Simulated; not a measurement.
# Geometry relaxation of GdTiGe (part 1 of 3)

The run: geometry relaxation of GdTiGe (6 atoms in the cell). Method and program: DFT, PBEsol, dispersion d3bjatm, plane waves, PAW, spin-polarised.

The structure derives from an entry of the Crystallography Open Database. Figures and captions count atoms from 1; the log counts them from 0 in places.

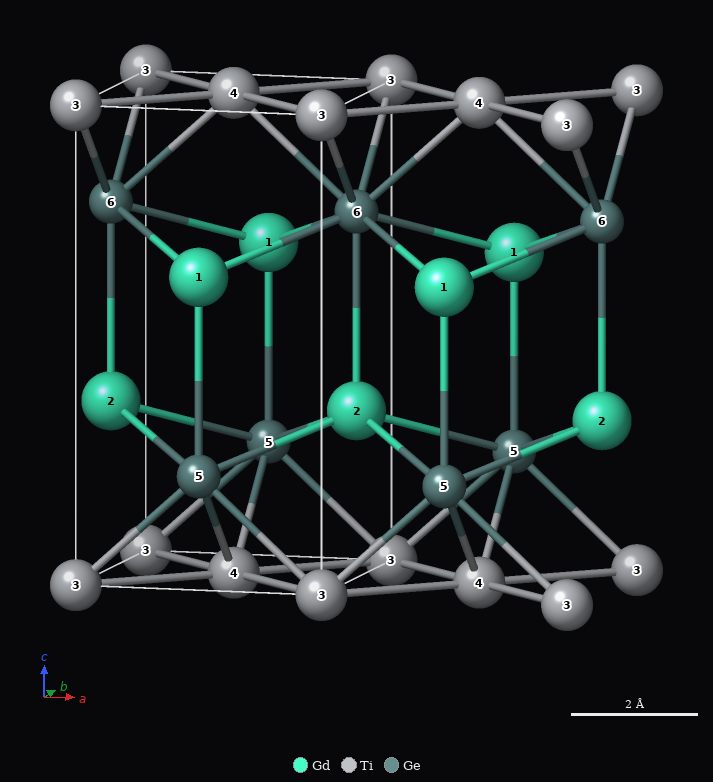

The starting structure (ball-and-stick view of the cell of the calculation, repeated 2 × 1 × 1, seen slightly off an axis; atoms are numbered from 1 in the order of the input). An atom can appear more than once, as a periodic image.

### The input
```yaml
crystal:
  lattice:
    - [4.0825186, 0.0, 0.0]
    - [0.0, 4.0825186, 0.0]
    - [0.0, 0.0, 7.75066507]
  atoms:
    - { symbol: Gd, position: [0.5, 0.0, 0.652], spin: 7.84 }
    - { symbol: Gd, position: [0.0, 0.5, 0.348], spin: 7.84 }
    - { symbol: Ti, position: [0.0, 0.0, 0.0], spin: -0.38 }
    - { symbol: Ti, position: [0.5, 0.5, 0.0], spin: -0.38 }
    - { symbol: Ge, position: [0.5, 0.0, 0.237] }
    - { symbol: Ge, position: [0.0, 0.5, 0.763] }
basis:
  ecutwfc: 420
kpoints:
  mp_grid: { grid: [8, 8, 4] }
hamiltonian:
  xc: pbesol
  dispersion: d3bjatm
scf:
  occupations: { method: tetrahedron_uncorrected }
  lower_state_search: "off"
output:
  forces: true
  eigenvalues: true
  stress: true
magnetization:
  spin_polarized: true
relax:
  adjacent_minimum: "off"
  f_tol: 0.005
  max_steps: 80
  cell: { stress_tol: 0.05 }
```

Run as:
```bash
dft run input.yaml --threads 8 --pin off --max-ram 14336MiB --backend cpu --events-out ev --progress --plain --runs-dir out
```

### The program's output
```
Warning: relax: with tetrahedron occupations the Hellmann–Feynman forces and the energy need not agree along the walk (scf.occupations.method in the input reference, under Limitations); prefer a smearing scheme for the relaxation and re-run the relaxed geometry with tetrahedron occupations for the final energies/DOS
Engine: dft, aarch64-unknown-linux-gnu
Pseudopotentials: kind: paw
Pseudopotential: Gd, paw, valence charge 18, recommended cutoff 420 eV (normal), Gd.paw
Pseudopotential: Ti, paw, valence charge 12, recommended cutoff 420 eV (normal), Ti.paw
Pseudopotential: Ge, paw, valence charge 14, recommended cutoff 420 eV (normal), Ge.paw
Functional definition: PBEsol
  exchange = pbesol_x
  correlation = pbesol_c
Crystal: 6 atoms, lattice volume = 129.180 Å³
Basis set: ecut = 420 eV, 2497 PW (Γ), exchange–correlation on 60×60×108 points (8 copies of the dense FFT grid, shifted against one another)
Bands: 63, of which v1, the nominal top of the filled ones, is band 44 counted from 1 (43 counted from 0)
Symmetry: 16 space group operations
Space group: P4/nmm (ITA 129), of the structure as read, at distance tolerance 5.1e-5 Å
Magnetic group: BNS 129.411 (UNI 1071), of the structure as read, at distance tolerance 5.1e-5 Å
k-points: 45 of 256
Non-local potential: Gd, projectors of the file, l = 0: 3, l = 1: 2, l = 2: 2, l = 3: 3
Non-local potential: Ti, projectors of the file, l = 0: 3, l = 1: 2, l = 2: 3, l = 3: 1
Non-local potential: Ge, projectors of the file, l = 0: 2, l = 1: 2, l = 2: 3, l = 3: 1
PAW form: soft (Blöchl's): semilocal exchange-correlation on the pseudo side does not see the compensation charge
PAW frozen core: Gd, regenerated for the run's functional, and the local potential with it (the file was generated under x = pbe(κ = 0.804, μ = 0.2195149727645171), c = pbe(β = 0.06672455060314922))
PAW frozen core: Ti, regenerated for the run's functional, and the local potential with it (the file was generated under x = pbe(κ = 0.804, μ = 0.2195149727645171), c = pbe(β = 0.06672455060314922))
PAW frozen core: Ge, regenerated for the run's functional, and the local potential with it (the file was generated under x = pbe(κ = 0.804, μ = 0.2195149727645171), c = pbe(β = 0.06672455060314922))
PAW one-centre angular grid: Gd, 590 points (default); XC on 64 Gauss nodes
PAW one-centre angular grid: Ti, 590 points (default); XC on 64 Gauss nodes
PAW one-centre angular grid: Ge, 590 points (default); XC on 64 Gauss nodes
Initial density: superposition of atomic densities (chi_scale 0.1, normalization cell, long waves kept (reshape's long-wave potential 0.14 eV rms))
Starting moments: Σ|m| = 16.44 μB on 4 of 6 sites
Initial wavefunctions: pseudopotential atomic-orbital guess
Functional: x = pbesol(κ = 0.804, μ = 0.12345679012345678), c = pbesol(β = 0.046)
SCF iter   1: F=—  HF=-31914.649034 eV  |F-HF|=—  |Δ(HF+E_count)|=         —  Δρ=1.60e-1 (↑1.60e-1 ↓9.67e-2)  dr2=7.59e1  dr2_m=1.30e1  M=13.096 μB ∫|m|=13.367 μB  β_m=0.14  ethr=3.10e-3  ⟨swp⟩=6.0  Hψ=20680  notcnv=0  defer=15
Mixer restart at iter 1: flushing history
preconditioner: auto → Kerker (q_TF=auto, 2.559 Å⁻¹)  [metal: no gap  n_scr=38 (ndim 8)  ℏωp=26.9 eV  f_vac=0.000]
spin=Collinear: Kerker preconditioning applied to the charge; magnetization (m = ρ↑ − ρ↓) channel mixes plain (no charge-response kernel on spin).
SCF iter   2: F=—  HF=-31914.959622 eV  |F-HF|=—  |Δ(HF+E_count)|=   3.11e-1  Δρ=1.83e-1 (↑1.26e-1 ↓1.83e-1)  dr2=4.16e0  dr2_m=2.80e1  M=15.035 μB ∫|m|=16.285 μB  β_m=0.09  ethr=3.10e-3  ⟨swp⟩=3.5  Hψ=11831  notcnv=0  defer=550
Mixer restart at iter 2: flushing history
SCF iter   3: F=—  HF=-31914.944278 eV  |F-HF|=—  |Δ(HF+E_count)|=   1.53e-2  Δρ=1.64e-1 (↑1.21e-1 ↓1.64e-1)  dr2=2.75e0  dr2_m=2.37e1  M=14.974 μB ∫|m|=16.254 μB  β_m=0.17  ethr=3.10e-3  ⟨swp⟩=2.5  Hψ=8440  notcnv=0  defer=539
Mixer restart at iter 3: flushing history
SCF iter   4: F=—  HF=-31915.414976 eV  |F-HF|=—  |Δ(HF+E_count)|=   4.71e-1  Δρ=1.32e-1 (↑1.07e-1 ↓1.32e-1)  dr2=1.36e0  dr2_m=1.66e1  M=14.762 μB ∫|m|=16.133 μB  β_m=1.00  ethr=3.10e-3  ⟨swp⟩=2.5  Hψ=7742  notcnv=0  defer=539
SCF iter   5: F=—  HF=-31913.207460 eV  |F-HF|=—  |Δ(HF+E_count)|=    2.21e0  Δρ=1.49e-2 (↑7.96e-3 ↓1.49e-2)  dr2=4.57e-1  dr2_m=7.74e-2  M=14.227 μB ∫|m|=15.885 μB  β_m=0.30  ethr=1.54e-3  ⟨swp⟩=2.6  Hψ=11048  notcnv=0  defer=552
SCF iter   6: F=—  HF=-31915.572264 eV  |F-HF|=—  |Δ(HF+E_count)|=    2.36e0  Δρ=1.20e-2 (↑5.28e-3 ↓1.20e-2)  dr2=3.03e-1  dr2_m=5.88e-2  M=14.197 μB ∫|m|=15.933 μB  β_m=0.30  ethr=5.19e-4  ⟨swp⟩=2.2  Hψ=10242  notcnv=0  defer=558
Mixer restart at iter 6: flushing history
spin-set hold released at iteration 6 (site moments contracting): the magnetisation degrees of freedom join the quasi-Newton model from the next iteration; the mixer history was flushed
SCF iter   7: F=—  HF=-31916.690749 eV  |F-HF|=—  |Δ(HF+E_count)|=    1.12e0  Δρ=8.08e-3 (↑4.27e-3 ↓8.08e-3)  dr2=1.10e-1  dr2_m=2.93e-2  M=14.155 μB ∫|m|=15.960 μB  β_m=0.65  ethr=3.45e-4  ⟨swp⟩=2.5  Hψ=9797  notcnv=0  defer=573
SCF iter   8: F=—  HF=-31917.834642 eV  |F-HF|=—  |Δ(HF+E_count)|=    1.14e0  Δρ=8.15e-3 (↑5.01e-3 ↓8.15e-3)  dr2=5.80e-1  dr2_m=3.80e-3  M=13.983 μB ∫|m|=16.071 μB  β_m=0.50  ethr=1.26e-4  ⟨swp⟩=3.7  Hψ=12942  notcnv=0  defer=548
SCF iter   9: F=—  HF=-31917.780534 eV  |F-HF|=—  |Δ(HF+E_count)|=   5.41e-2  Δρ=2.14e-3 (↑1.35e-3 ↓2.14e-3)  dr2=2.14e-2  dr2_m=1.32e-3  M=14.010 μB ∫|m|=16.071 μB  β_m=0.75  ethr=1.26e-4  ⟨swp⟩=3.9  Hψ=10303  notcnv=0  defer=562
SCF iter  10: F=—  HF=-31917.777892 eV  |F-HF|=—  |Δ(HF+E_count)|=   2.64e-3  Δρ=1.09e-3 (↑6.17e-4 ↓1.09e-3)  dr2=3.45e-3  dr2_m=6.22e-4  M=13.964 μB ∫|m|=16.096 μB  β_m=0.87  ethr=2.43e-5  ⟨swp⟩=2.8  Hψ=8213  notcnv=0  defer=576
SCF iter  11: F=—  HF=-31917.778897 eV  |F-HF|=—  |Δ(HF+E_count)|=   1.00e-3  Δρ=5.94e-4 (↑5.94e-4 ↓4.22e-4)  dr2=6.81e-4  dr2_m=1.77e-4  M=13.940 μB ∫|m|=16.129 μB  β_m=0.79  ethr=3.92e-6  ⟨swp⟩=3.0  Hψ=8571  notcnv=0  defer=576
SCF iter  12: F=—  HF=-31917.778680 eV  |F-HF|=—  |Δ(HF+E_count)|=   2.17e-4  Δρ=5.65e-4 (↑3.16e-4 ↓5.65e-4)  dr2=4.18e-4  dr2_m=1.26e-4  M=13.922 μB ∫|m|=16.130 μB  β_m=0.86  ethr=7.74e-7  ⟨swp⟩=3.3  Hψ=11131  notcnv=0  defer=576
SCF iter  13: F=—  HF=-31917.778721 eV  |F-HF|=—  |Δ(HF+E_count)|=   4.14e-5  Δρ=1.80e-4 (↑1.38e-4 ↓1.80e-4)  dr2=1.77e-5  dr2_m=2.74e-5  M=13.907 μB ∫|m|=16.151 μB  β_m=0.93  ethr=4.75e-7  ⟨swp⟩=3.0  Hψ=9107  notcnv=0  defer=576
SCF iter  14: F=—  HF=-31917.778750 eV  |F-HF|=—  |Δ(HF+E_count)|=   2.84e-5  Δρ=4.97e-5 (↑4.97e-5 ↓2.82e-5)  dr2=3.69e-6  dr2_m=1.61e-6  M=13.897 μB ∫|m|=16.165 μB  β_m=0.97  ethr=2.01e-8  ⟨swp⟩=3.5  Hψ=11605  notcnv=0  defer=576
SCF iter  15: F=—  HF=-31917.778753 eV  |F-HF|=—  |Δ(HF+E_count)|=   2.92e-6  Δρ=1.70e-5 (↑1.70e-5 ↓1.27e-5)  dr2=1.01e-6  dr2_m=1.55e-7  M=13.894 μB ∫|m|=16.168 μB  β_m=0.85  ethr=4.19e-9  ⟨swp⟩=3.0  Hψ=10386  notcnv=0  defer=576
SCF iter  16: F=—  HF=-31917.778753 eV  |F-HF|=—  |Δ(HF+E_count)|=   9.85e-9  Δρ=7.26e-6 (↑7.26e-6 ↓3.92e-6)  dr2=3.35e-7  dr2_m=1.50e-8  M=13.893 μB ∫|m|=16.169 μB  β_m=0.77  ethr=1.14e-9  ⟨swp⟩=2.7  Hψ=9497  notcnv=0  defer=576
iter 17 did not close the SCF: its close was put off until two iterations running show no level that it waits for move by more than its bar (scf_convergence_deferred on its scf_iter line)
SCF iter  17: F=-31917.778753 eV  HF=-31917.778753 eV  |F-HF|=1.84e-8  |Δ(HF+E_count)|=   3.51e-8  Δρ=1.40e-6 (↑1.25e-6 ↓1.40e-6)  dr2=2.36e-8  dr2_m=2.50e-10  M=13.893 μB ∫|m|=16.170 μB  β_m=0.84  ethr=1.14e-10  ⟨swp⟩=2.9  Hψ=20346  notcnv=0
iter 18 did not close the SCF: its close was put off until two iterations running show no level that it waits for move by more than its bar (scf_convergence_deferred on its scf_iter line)
SCF iter  18: F=-31917.778753 eV  HF=-31917.778753 eV  |F-HF|=3.51e-9  |Δ(HF+E_count)|=   1.07e-9  Δρ=8.96e-7 (↑5.54e-7 ↓8.96e-7)  dr2=4.37e-9  dr2_m=1.26e-10  M=13.893 μB ∫|m|=16.170 μB  β_m=0.92  ethr=2.68e-11  ⟨swp⟩=2.0  Hψ=15130  notcnv=0
SCF iter  19: F=-31917.778753 eV  HF=-31917.778753 eV  |F-HF|=1.26e-9  |Δ(HF+E_count)|=  1.24e-10  Δρ=3.58e-7 (↑2.62e-7 ↓3.58e-7)  dr2=1.51e-9  dr2_m=1.23e-11  M=13.893 μB ∫|m|=16.170 μB  ethr=4.96e-12  ⟨swp⟩=1.0  Hψ=15390  notcnv=0
SCF 1 converged in 19 iterations: F = -31917.778753 eV  dr2 = 1.51e-9
  greatest PAW one-centre occupation: 0.999 electrons in one spin orbital (limit 2), on the Ti atom at site 3 (counted from 0), in its partial waves of l = 0
relax step   1: F+E_penalty+E_count = -31917.77875257 eV  Δ(F+E_penalty+E_count) = +0.000e0 eV  max|allowed force component| = 1.864e-1 eV/Å  Δτ_max = 0.0000 Å  P = -6.856 GPa  Ω = 129.180 Å³  (19 SCF iters, dr2 threshold 1.00e-7 eV, accepted)
Crystal: 6 atoms, lattice volume = 112.631 Å³
Basis set: ecut = 420 eV, 2193 PW (Γ), exchange–correlation on 60×60×108 points (8 copies of the dense FFT grid, shifted against one another)
Initial density: handed on by an earlier stage of this run
Starting moments: Σ|m| = 16.44 μB on 4 of 6 sites; this step starts from the density that it was given
Initial wavefunctions: those handed on with the density
iter 1 solved again at ethr=1.88e-4 eV; its pass at ethr=3.10e-3 eV (dr2=1.66e-1 eV) is discarded
SCF iter   1: F=—  HF=-31917.761926 eV  |F-HF|=—  |Δ(HF+E_count)|=         —  Δρ=2.36e-2 (↑1.42e-2 ↓2.36e-2)  dr2=1.68e-1  dr2_m=3.48e-1  M=14.156 μB ∫|m|=16.166 μB  β_m=0.30  ethr=1.88e-4  ⟨swp⟩=3.1  Hψ=27407  notcnv=0
preconditioner: auto → Kerker (q_TF=auto, 2.618 Å⁻¹)  [metal: no gap  n_scr=38 (ndim 8)  ℏωp=28.9 eV  f_vac=0.000]
spin=Collinear: Kerker preconditioning applied to the charge; magnetization (m = ρ↑ − ρ↓) channel mixes plain (no charge-response kernel on spin).
SCF iter   2: F=—  HF=-31917.798281 eV  |F-HF|=—  |Δ(HF+E_count)|=   3.64e-2  Δρ=1.61e-2 (↑1.15e-2 ↓1.61e-2)  dr2=4.40e-2  dr2_m=1.90e-1  M=14.120 μB ∫|m|=16.135 μB  β_m=0.58  ethr=1.88e-4  ⟨swp⟩=2.7  Hψ=10117  notcnv=0
SCF iter   3: F=—  HF=-31917.872913 eV  |F-HF|=—  |Δ(HF+E_count)|=   7.46e-2  Δρ=4.34e-3 (↑1.80e-3 ↓4.34e-3)  dr2=1.21e-2  dr2_m=8.36e-3  M=14.075 μB ∫|m|=16.083 μB  β_m=0.55  ethr=5.00e-5  ⟨swp⟩=3.2  Hψ=12419  notcnv=0  defer=193
SCF iter   4: F=—  HF=-31917.872944 eV  |F-HF|=—  |Δ(HF+E_count)|=   3.05e-5  Δρ=9.96e-4 (↑7.64e-4 ↓9.96e-4)  dr2=3.63e-3  dr2_m=2.63e-4  M=14.053 μB ∫|m|=16.041 μB  β_m=0.52  ethr=1.38e-5  ⟨swp⟩=3.2  Hψ=10916  notcnv=0  defer=216
SCF iter   5: F=—  HF=-31917.872888 eV  |F-HF|=—  |Δ(HF+E_count)|=   5.59e-5  Δρ=3.91e-4 (↑3.91e-4 ↓3.61e-4)  dr2=3.46e-4  dr2_m=7.46e-5  M=14.049 μB ∫|m|=16.037 μB  β_m=0.76  ethr=4.12e-6  ⟨swp⟩=3.1  Hψ=9450  notcnv=0  defer=230
SCF iter   6: F=—  HF=-31917.873085 eV  |F-HF|=—  |Δ(HF+E_count)|=   1.97e-4  Δρ=1.58e-4 (↑9.18e-5 ↓1.58e-4)  dr2=6.26e-5  dr2_m=5.85e-6  M=14.046 μB ∫|m|=16.020 μB  β_m=0.69  ethr=3.93e-7  ⟨swp⟩=3.0  Hψ=11564  notcnv=0  defer=230
SCF iter   7: F=—  HF=-31917.873062 eV  |F-HF|=—  |Δ(HF+E_count)|=   2.30e-5  Δρ=4.82e-5 (↑4.24e-5 ↓4.82e-5)  dr2=4.40e-6  dr2_m=1.36e-6  M=14.045 μB ∫|m|=16.017 μB  β_m=0.72  ethr=7.12e-8  ⟨swp⟩=2.9  Hψ=10178  notcnv=0  defer=230
SCF iter   8: F=—  HF=-31917.873063 eV  |F-HF|=—  |Δ(HF+E_count)|=   1.47e-6  Δρ=3.05e-5 (↑3.05e-5 ↓2.00e-5)  dr2=3.64e-6  dr2_m=4.04e-7  M=14.046 μB ∫|m|=16.016 μB  β_m=0.86  ethr=5.00e-9  ⟨swp⟩=3.1  Hψ=11747  notcnv=0  defer=230
SCF iter   9: F=—  HF=-31917.873064 eV  |F-HF|=—  |Δ(HF+E_count)|=   7.41e-7  Δρ=1.24e-5 (↑1.24e-5 ↓8.93e-6)  dr2=7.58e-7  dr2_m=6.22e-8  M=14.047 μB ∫|m|=16.015 μB  β_m=0.84  ethr=4.14e-9  ⟨swp⟩=2.6  Hψ=10916  notcnv=0  defer=230
iter 10 did not close the SCF: its close was put off until two iterations running show no level that it waits for move by more than its bar (scf_convergence_deferred on its scf_iter line)
SCF iter  10: F=-31917.873064 eV  HF=-31917.873064 eV  |F-HF|=4.34e-9  |Δ(HF+E_count)|=   1.79e-8  Δρ=2.93e-6 (↑2.56e-6 ↓2.93e-6)  dr2=8.19e-9  dr2_m=6.88e-9  M=14.047 μB ∫|m|=16.014 μB  β_m=0.92  ethr=6.82e-10  ⟨swp⟩=4.0  Hψ=15442  notcnv=0
iter 11 did not close the SCF: its close was put off until two iterations running show no level that it waits for move by more than its bar (scf_convergence_deferred on its scf_iter line)
SCF iter  11: F=-31917.873064 eV  HF=-31917.873064 eV  |F-HF|=3.15e-9  |Δ(HF+E_count)|=   1.64e-8  Δρ=1.25e-6 (↑1.25e-6 ↓9.43e-7)  dr2=4.41e-9  dr2_m=8.39e-10  M=14.048 μB ∫|m|=16.014 μB  β_m=0.96  ethr=9.31e-12  ⟨swp⟩=1.0  Hψ=19833  notcnv=0
iter 12 did not close the SCF: its close was put off until two iterations running show no level that it waits for move by more than its bar (scf_convergence_deferred on its scf_iter line)
SCF iter  12: F=-31917.873064 eV  HF=-31917.873064 eV  |F-HF|=1.82e-11  |Δ(HF+E_count)|=   1.93e-9  Δρ=2.65e-7 (↑2.46e-7 ↓2.65e-7)  dr2=1.22e-10  dr2_m=4.11e-11  M=14.048 μB ∫|m|=16.014 μB  β_m=0.98  ethr=5.01e-12  ⟨swp⟩=1.0  Hψ=15986  notcnv=0
SCF iter  13: F=-31917.873064 eV  HF=-31917.873064 eV  |F-HF|=1.09e-11  |Δ(HF+E_count)|=  8.00e-11  Δρ=1.04e-7 (↑4.96e-8 ↓1.04e-7)  dr2=2.11e-11  dr2_m=2.93e-12  M=14.048 μB ∫|m|=16.014 μB  ethr=1.00e-12  ⟨swp⟩=1.0  Hψ=13490  notcnv=0
SCF 2 converged in 13 iterations: F = -31917.873064 eV  dr2 = 2.11e-11
[... from here on the iterations of each SCF are left out, up to the last one ...]
relax step   2: F+E_penalty+E_count = -31917.87306414 eV  Δ(F+E_penalty+E_count) = -9.431e-2 eV  max|allowed force component| = 2.495e-1 eV/Å  Δτ_max = 0.0332 Å  P = +6.496 GPa  Ω = 112.631 Å³  energy of the carried Pulay correction = +3.113e-3 eV  (13 SCF iters, dr2 threshold 6.00e-7 eV, accepted)
Crystal: 6 atoms, lattice volume = 120.091 Å³
Basis set: ecut = 420 eV, 2369 PW (Γ), exchange–correlation on 60×60×108 points (8 copies of the dense FFT grid, shifted against one another)
preconditioner: auto → Kerker (q_TF=auto, 2.591 Å⁻¹)  [metal: no gap  n_scr=38 (ndim 8)  ℏωp=27.9 eV  f_vac=0.000]
spin=Collinear: Kerker preconditioning applied to the charge; magnetization (m = ρ↑ − ρ↓) channel mixes plain (no charge-response kernel on spin).
SCF 3 converged in 10 iterations: F = -31918.001899 eV  dr2 = 3.11e-9
relax step   3: F+E_penalty+E_count = -31918.00189880 eV  Δ(F+E_penalty+E_count) = -1.288e-1 eV  max|allowed force component| = 5.189e-2 eV/Å  Δτ_max = 0.0212 Å  P = -0.710 GPa  Ω = 120.091 Å³  energy of the carried Pulay correction = +1.658e-3 eV  (10 SCF iters, dr2 threshold 6.00e-7 eV, accepted)
Crystal: 6 atoms, lattice volume = 119.239 Å³
preconditioner: auto → Kerker (q_TF=auto, 2.594 Å⁻¹)  [metal: no gap  n_scr=38 (ndim 8)  ℏωp=28.0 eV  f_vac=0.000]
spin=Collinear: Kerker preconditioning applied to the charge; magnetization (m = ρ↑ − ρ↓) channel mixes plain (no charge-response kernel on spin).
SCF 4 converged in 7 iterations: F = -31918.003401 eV  dr2 = 7.57e-8
relax step   4: F+E_penalty+E_count = -31918.00340103 eV  Δ(F+E_penalty+E_count) = -1.502e-3 eV  max|allowed force component| = 7.526e-2 eV/Å  Δτ_max = 0.0110 Å  P = +0.100 GPa  Ω = 119.239 Å³  energy of the carried Pulay correction = +1.820e-3 eV  (7 SCF iters, dr2 threshold 6.00e-7 eV, accepted)
Crystal: 6 atoms, lattice volume = 119.316 Å³
preconditioner: auto → Kerker (q_TF=auto, 2.593 Å⁻¹)  [metal: no gap  n_scr=38 (ndim 8)  ℏωp=28.0 eV  f_vac=0.000]
spin=Collinear: Kerker preconditioning applied to the charge; magnetization (m = ρ↑ − ρ↓) channel mixes plain (no charge-response kernel on spin).
SCF 5 converged in 8 iterations: F = -31918.003891 eV  dr2 = 9.49e-9
relax step   5: F+E_penalty+E_count = -31918.00389128 eV  Δ(F+E_penalty+E_count) = -4.902e-4 eV  max|allowed force component| = 3.263e-2 eV/Å  Δτ_max = 0.0117 Å  P = +0.004 GPa  Ω = 119.316 Å³  energy of the carried Pulay correction = +1.805e-3 eV  (8 SCF iters, dr2 threshold 3.54e-7 eV, accepted)
Crystal: 6 atoms, lattice volume = 119.280 Å³
spin=Collinear: Kerker preconditioning applied to the charge; magnetization (m = ρ↑ − ρ↓) channel mixes plain (no charge-response kernel on spin).
SCF 6 converged in 8 iterations: F = -31918.004137 eV  dr2 = 1.36e-8
relax step   6: F+E_penalty+E_count = -31918.00413671 eV  Δ(F+E_penalty+E_count) = -2.454e-4 eV  max|allowed force component| = 6.153e-3 eV/Å  Δτ_max = 0.0053 Å  P = -0.004 GPa  Ω = 119.280 Å³  energy of the carried Pulay correction = +1.812e-3 eV  (8 SCF iters, dr2 threshold 6.66e-8 eV, accepted)
Crystal: 6 atoms, lattice volume = 119.288 Å³
spin=Collinear: Kerker preconditioning applied to the charge; magnetization (m = ρ↑ − ρ↓) channel mixes plain (no charge-response kernel on spin).
SCF 7 converged in 8 iterations: F = -31918.004141 eV  dr2 = 3.93e-10
```

The run behind this (6 atoms in its input) took 71 s of wall time on 8 threads of Arm Neoverse V1, with a peak memory of 1.1 GiB. The host was shared, so the time is rough. The program was a development build.
